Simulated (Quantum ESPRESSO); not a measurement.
## Band-structure run of Cs2CdCl3 (part 1 of 2)

System: Cs2CdCl3 (6 atoms in the cell).
Method: Kohn-Sham DFT of a periodic cell, PBE, GBRV 1.5 LDA, no spin polarisation (Quantum ESPRESSO 7.5).

The structure was made by swapping elements on the sites of another compound; it need not be a known phase.

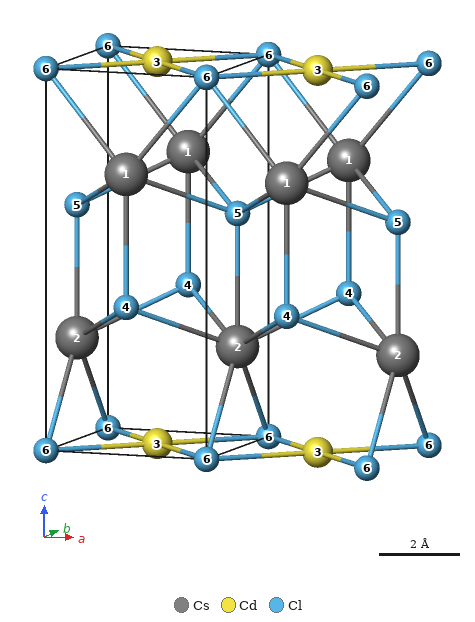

Fig. 1: The structure as given in the input (ball-and-stick view of the cell of the calculation, repeated 2 × 1 × 1, seen slightly off an axis; atoms are numbered from 1 in the order of the input). An atom can appear more than once, as a periodic image.

### Input file
```
&CONTROL
  calculation = 'scf'
  prefix = 'pwscf'
  outdir = './tmp'
  pseudo_dir = './pseudo'
  tprnfor = .true.
  tstress = .true.
  disk_io = 'low'
/
&SYSTEM
  ibrav = 0
  nat = 6
  ntyp = 3
  ecutwfc = 45
  ecutrho = 360
  nbnd = 35
  input_dft = 'pbe'
  occupations = 'smearing'
  smearing = 'mv'
  degauss = 0.01469973
/
&ELECTRONS
  conv_thr = 1.2d-09
  electron_maxstep = 120
  mixing_beta = 0.5
/
ATOMIC_SPECIES
Cs   132.9055 cs_lda_v1.uspp.F.UPF
Cd   112.4140 cd_lda_v1.uspp.F.UPF
Cl    35.4500 cl_lda_v1.4.uspp.F.UPF
CELL_PARAMETERS angstrom
   4.3480201700    0.0000000000    0.0000000000
   0.0000000000    4.3480201700    0.0000000000
   0.0000000000    0.0000000000    9.7519679400
ATOMIC_POSITIONS crystal
Cs     0.5000000000    0.0000000000    0.7344790700
Cs     0.0000000000    0.5000000000    0.2655209300
Cd     0.5000000000    0.5000000000    0.0000000000
Cl     0.5000000000    0.0000000000    0.3861632900
Cl     0.0000000000    0.5000000000    0.6138367100
Cl     0.0000000000    0.0000000000    0.0000000000
K_POINTS automatic
6 6 3 0 0 0
```

### File bands.in
```
&CONTROL
  calculation = 'bands'
  prefix = 'pwscf'
  outdir = './tmp'
  pseudo_dir = './pseudo'
  disk_io = 'low'
  verbosity = 'high'
/
&SYSTEM
  ibrav = 0
  nat = 6
  ntyp = 3
  ecutwfc = 45
  ecutrho = 360
  nbnd = 35
  input_dft = 'pbe'
  occupations = 'smearing'
  smearing = 'mv'
  degauss = 0.01469973
/
&ELECTRONS
  conv_thr = 1d-08
  electron_maxstep = 120
  mixing_beta = 0.5
  diago_full_acc = .true.
/
ATOMIC_SPECIES
Cs   132.9055 cs_lda_v1.uspp.F.UPF
Cd   112.4140 cd_lda_v1.uspp.F.UPF
Cl    35.4500 cl_lda_v1.4.uspp.F.UPF
CELL_PARAMETERS angstrom
   4.3480201700    0.0000000000    0.0000000000
   0.0000000000    4.3480201700    0.0000000000
   0.0000000000    0.0000000000    9.7519679400
ATOMIC_POSITIONS crystal
Cs     0.5000000000    0.0000000000    0.7344790700
Cs     0.0000000000    0.5000000000    0.2655209300
Cd     0.5000000000    0.5000000000    0.0000000000
Cl     0.5000000000    0.0000000000    0.3861632900
Cl     0.0000000000    0.5000000000    0.6138367100
Cl     0.0000000000    0.0000000000    0.0000000000
K_POINTS crystal
60
 0.0000000000  0.0000000000  0.0000000000 1
 0.0000000000  0.0833333333  0.0000000000 1
 0.0000000000  0.1666666667  0.0000000000 1
 0.0000000000  0.2500000000  0.0000000000 1
 0.0000000000  0.3333333333  0.0000000000 1
 0.0000000000  0.4166666667  0.0000000000 1
 0.0000000000  0.5000000000  0.0000000000 1
 0.0714285714  0.5000000000  0.0000000000 1
 0.1428571429  0.5000000000  0.0000000000 1
 0.2142857143  0.5000000000  0.0000000000 1
 0.2857142857  0.5000000000  0.0000000000 1
 0.3571428571  0.5000000000  0.0000000000 1
 0.4285714286  0.5000000000  0.0000000000 1
 0.5000000000  0.5000000000  0.0000000000 1
 0.4500000000  0.4500000000  0.0000000000 1
 0.4000000000  0.4000000000  0.0000000000 1
 0.3500000000  0.3500000000  0.0000000000 1
 0.3000000000  0.3000000000  0.0000000000 1
 0.2500000000  0.2500000000  0.0000000000 1
 0.2000000000  0.2000000000  0.0000000000 1
 0.1500000000  0.1500000000  0.0000000000 1
 0.1000000000  0.1000000000  0.0000000000 1
 0.0500000000  0.0500000000  0.0000000000 1
 0.0000000000  0.0000000000  0.0000000000 1
 0.0000000000  0.0000000000  0.2500000000 1
 0.0000000000  0.0000000000  0.5000000000 1
 0.0000000000  0.0714285714  0.5000000000 1
 0.0000000000  0.1428571429  0.5000000000 1
 0.0000000000  0.2142857143  0.5000000000 1
 0.0000000000  0.2857142857  0.5000000000 1
 0.0000000000  0.3571428571  0.5000000000 1
 0.0000000000  0.4285714286  0.5000000000 1
 0.0000000000  0.5000000000  0.5000000000 1
 0.0714285714  0.5000000000  0.5000000000 1
 0.1428571429  0.5000000000  0.5000000000 1
 0.2142857143  0.5000000000  0.5000000000 1
 0.2857142857  0.5000000000  0.5000000000 1
 0.3571428571  0.5000000000  0.5000000000 1
 0.4285714286  0.5000000000  0.5000000000 1
 0.5000000000  0.5000000000  0.5000000000 1
 0.4583333333  0.4583333333  0.5000000000 1
 0.4166666667  0.4166666667  0.5000000000 1
 0.3750000000  0.3750000000  0.5000000000 1
 0.3333333333  0.3333333333  0.5000000000 1
 0.2916666667  0.2916666667  0.5000000000 1
 0.2500000000  0.2500000000  0.5000000000 1
 0.2083333333  0.2083333333  0.5000000000 1
 0.1666666667  0.1666666667  0.5000000000 1
 0.1250000000  0.1250000000  0.5000000000 1
 0.0833333333  0.0833333333  0.5000000000 1
 0.0416666667  0.0416666667  0.5000000000 1
 0.0000000000  0.0000000000  0.5000000000 1
 0.0000000000  0.5000000000  0.0000000000 1
 0.0000000000  0.5000000000  0.1666666667 1
 0.0000000000  0.5000000000  0.3333333333 1
 0.0000000000  0.5000000000  0.5000000000 1
 0.5000000000  0.5000000000  0.0000000000 1
 0.5000000000  0.5000000000  0.1666666667 1
 0.5000000000  0.5000000000  0.3333333333 1
 0.5000000000  0.5000000000  0.5000000000 1
```

Run on 1 thread of AMD EPYC (Zen 4), 16 GiB of memory available, shared host.

Command:
```bash
OMP_NUM_THREADS=1 pw.x -in pw.in > pw.out
OMP_NUM_THREADS=1 pw.x -in bands.in > bands.out
```

### What the program printed
```
This program is part of the open-source Quantum ESPRESSO suite
     for quantum simulation of materials; please cite
         "P. Giannozzi et al., J. Phys.:Condens. Matter 21 395502 (2009);
         "P. Giannozzi et al., J. Phys.:Condens. Matter 29 465901 (2017);
         "P. Giannozzi et al., J. Chem. Phys. 152 154105 (2020);
          URL
     in publications or presentations arising from this work. More details at

     IMPORTANT: XC functional enforced from input :
     Exchange-correlation= PBE
                           (   1   4   3   4   0   0   0)
     Any further DFT definition will be discarded
     Please, verify this is what you really want

     Message from routine setup:
     using ibrav=0 with symmetry is DISCOURAGED, use correct ibrav instead

     G-vector sticks info
     --------------------
     sticks:   dense  smooth     PW     G-vecs:    dense   smooth      PW
     Sum        1933     973    293               143427    50795    8119

     Using Slab Decomposition

     bravais-lattice index     =            0
     lattice parameter (alat)  =       8.2166  a.u.
     unit-cell volume          =    1244.1478 (a.u.)^3
     number of atoms/cell      =            6
     number of atomic types    =            3
     number of electrons       =        51.00
     number of Kohn-Sham states=           35
     kinetic-energy cutoff     =      45.0000  Ry
     charge density cutoff     =     360.0000  Ry
     scf convergence threshold =      1.2E-09
     mixing beta               =       0.5000
     number of iterations used =            8  plain     mixing
     Exchange-correlation= PBE
                           (   1   4   3   4   0   0   0)

     celldm(1)=   8.216567  celldm(2)=   0.000000  celldm(3)=   0.000000
     celldm(4)=   0.000000  celldm(5)=   0.000000  celldm(6)=   0.000000

     crystal axes: (cart. coord. in units of alat)
               a(1) = (   1.000000   0.000000   0.000000 )
               a(2) = (   0.000000   1.000000   0.000000 )
               a(3) = (   0.000000   0.000000   2.242853 )

     reciprocal axes: (cart. coord. in units 2 pi/alat)
               b(1) = (  1.000000  0.000000  0.000000 )
               b(2) = (  0.000000  1.000000  0.000000 )
               b(3) = (  0.000000  0.000000  0.445861 )

     PseudoPot. # 1 for Cs read from file:
     cs_lda_v1.uspp.F.UPF
     Pseudo is Ultrasoft + core correction, Zval =  9.0
     Generated by new atomic code, or converted to UPF format
     Using radial grid of  905 points,  6 beta functions with:
                l(1) =   0
                l(2) =   0
                l(3) =   1
                l(4) =   1
                l(5) =   2
                l(6) =   2
     Q(r) pseudized with  6 coefficients,  rinner =    1.500   1.500   1.500
                                                       1.500   1.500

     PseudoPot. # 2 for Cd read from file:
     cd_lda_v1.uspp.F.UPF
     Pseudo is Ultrasoft + core correction, Zval = 12.0
     Generated by new atomic code, or converted to UPF format
     Using radial grid of  889 points,  6 beta functions with:
                l(1) =   0
                l(2) =   0
                l(3) =   1
                l(4) =   1
                l(5) =   2
                l(6) =   2
     Q(r) pseudized with  6 coefficients,  rinner =    1.000   1.000   1.000
                                                       1.000   1.000

     PseudoPot. # 3 for Cl read from file:
     cl_lda_v1.4.uspp.F.UPF
     Pseudo is Ultrasoft + core correction, Zval =  7.0
     Generated by new atomic code, or converted to UPF format
     Using radial grid of  909 points,  6 beta functions with:
                l(1) =   0
                l(2) =   0
                l(3) =   1
                l(4) =   1
                l(5) =   2
                l(6) =   2
     Q(r) pseudized with  8 coefficients,  rinner =    1.300   1.300   1.300
                                                       1.300   1.300

     atomic species   valence    mass     pseudopotential
     Cs                9.00   132.90550     Cs( 1.00)
     Cd               12.00   112.41400     Cd( 1.00)
     Cl                7.00    35.45000     Cl( 1.00)

      8 Sym. Ops. (no inversion) found

   Cartesian axes

     site n.     atom                  positions (alat units)
         1        Cs     tau(   1) = (   0.5000000   0.0000000   1.6473282  )
         2        Cs     tau(   2) = (   0.0000000   0.5000000   0.5955243  )
         3        Cd     tau(   3) = (   0.5000000   0.5000000   0.0000000  )
         4        Cl     tau(   4) = (   0.5000000   0.0000000   0.8661073  )
         5        Cl     tau(   5) = (   0.0000000   0.5000000   1.3767452  )
         6        Cl     tau(   6) = (   0.0000000   0.0000000   0.0000000  )

     number of k points=    20  Marzari-Vanderbilt smearing, width (Ry)=  0.0147
                       cart. coord. in units 2pi/alat
        k(    1) = (   0.0000000   0.0000000   0.0000000), wk =   0.0185185
        k(    2) = (   0.0000000   0.0000000   0.1486203), wk =   0.0370370
        k(    3) = (   0.0000000   0.1666667   0.0000000), wk =   0.0740741
        k(    4) = (   0.0000000   0.1666667   0.1486203), wk =   0.1481481
        k(    5) = (   0.0000000   0.3333333   0.0000000), wk =   0.0740741
        k(    6) = (   0.0000000   0.3333333   0.1486203), wk =   0.1481481
        k(    7) = (   0.0000000  -0.5000000   0.0000000), wk =   0.0370370
        k(    8) = (   0.0000000  -0.5000000   0.1486203), wk =   0.0740741
        k(    9) = (   0.1666667   0.1666667   0.0000000), wk =   0.0740741
        k(   10) = (   0.1666667   0.1666667   0.1486203), wk =   0.1481481
        k(   11) = (   0.1666667   0.3333333   0.0000000), wk =   0.1481481
        k(   12) = (   0.1666667   0.3333333   0.1486203), wk =   0.2962963
        k(   13) = (   0.1666667  -0.5000000   0.0000000), wk =   0.0740741
        k(   14) = (   0.1666667  -0.5000000   0.1486203), wk =   0.1481481
        k(   15) = (   0.3333333   0.3333333   0.0000000), wk =   0.0740741
        k(   16) = (   0.3333333   0.3333333   0.1486203), wk =   0.1481481
        k(   17) = (   0.3333333  -0.5000000   0.0000000), wk =   0.0740741
        k(   18) = (   0.3333333  -0.5000000   0.1486203), wk =   0.1481481
        k(   19) = (  -0.5000000  -0.5000000   0.0000000), wk =   0.0185185
        k(   20) = (  -0.5000000  -0.5000000   0.1486203), wk =   0.0370370

     Dense  grid:   143427 G-vectors     FFT dimensions: (  50,  50, 120)

     Smooth grid:    50795 G-vectors     FFT dimensions: (  36,  36,  80)

     Initial potential from superposition of free atoms

     starting charge      50.4363, renormalised to      51.0000

     negative rho (up, down):  6.391E-02 0.000E+00
     Starting wfcs are   47 randomized atomic wfcs

     Self-consistent Calculation

     iteration #  1     ecut=    45.00 Ry     beta= 0.50
     Davidson diagonalization with overlap
     ethr =  1.00E-02,  avg # of iterations =  4.2

     Threshold (ethr) on eigenvalues was too large:
     Diagonalizing with lowered threshold

     Davidson diagonalization with overlap
     ethr =  3.92E-04,  avg # of iterations =  2.0

     negative rho (up, down):  6.406E-02 0.000E+00

     total energy              =    -342.43565650 Ry
     estimated scf accuracy    <       0.19227004 Ry

     iteration #  2     ecut=    45.00 Ry     beta= 0.50
     Davidson diagonalization with overlap
     ethr =  3.77E-04,  avg # of iterations =  3.5

     negative rho (up, down):  6.350E-02 0.000E+00

     total energy              =    -342.37709188 Ry
     estimated scf accuracy    <       0.41471795 Ry

     iteration #  3     ecut=    45.00 Ry     beta= 0.50
     Davidson diagonalization with overlap
     ethr =  3.77E-04,  avg # of iterations =  2.8

     negative rho (up, down):  6.262E-02 0.000E+00

     total energy              =    -342.49113257 Ry
     estimated scf accuracy    <       0.09842805 Ry

     iteration #  4     ecut=    45.00 Ry     beta= 0.50
     Davidson diagonalization with overlap
     ethr =  1.93E-04,  avg # of iterations =  1.1

     negative rho (up, down):  6.197E-02 0.000E+00

     total energy              =    -342.48508899 Ry
     estimated scf accuracy    <       0.03841346 Ry

     iteration #  5     ecut=    45.00 Ry     beta= 0.50
     Davidson diagonalization with overlap
     ethr =  7.53E-05,  avg # of iterations =  4.0

     negative rho (up, down):  6.167E-02 0.000E+00

     total energy              =    -342.48007446 Ry
     estimated scf accuracy    <       0.01615895 Ry

     iteration #  6     ecut=    45.00 Ry     beta= 0.50
     Davidson diagonalization with overlap
     ethr =  3.17E-05,  avg # of iterations =  4.2

     negative rho (up, down):  6.159E-02 0.000E+00

     total energy              =    -342.48123461 Ry
     estimated scf accuracy    <       0.03479164 Ry

     iteration #  7     ecut=    45.00 Ry     beta= 0.50
     Davidson diagonalization with overlap
     ethr =  3.17E-05,  avg # of iterations =  1.0

     negative rho (up, down):  6.159E-02 0.000E+00

     total energy              =    -342.48364173 Ry
     estimated scf accuracy    <       0.00016659 Ry

     iteration #  8     ecut=    45.00 Ry     beta= 0.50
     Davidson diagonalization with overlap
     c_bands:  1 eigenvalues not converged
     c_bands:  1 eigenvalues not converged
     ethr =  3.27E-07,  avg # of iterations =  8.8

     negative rho (up, down):  6.160E-02 0.000E+00

     total energy              =    -342.48362278 Ry
     estimated scf accuracy    <       0.00047514 Ry

     iteration #  9     ecut=    45.00 Ry     beta= 0.50
     Davidson diagonalization with overlap
     ethr =  3.27E-07,  avg # of iterations =  1.1

     negative rho (up, down):  6.160E-02 0.000E+00

     total energy              =    -342.48365178 Ry
     estimated scf accuracy    <       0.00000379 Ry
```

Run time: the PBE band structure behind this (6 atoms in its input) took 5.2 min of wall time on one thread of AMD EPYC 9R14 (Zen 4). The machine was shared with other jobs.
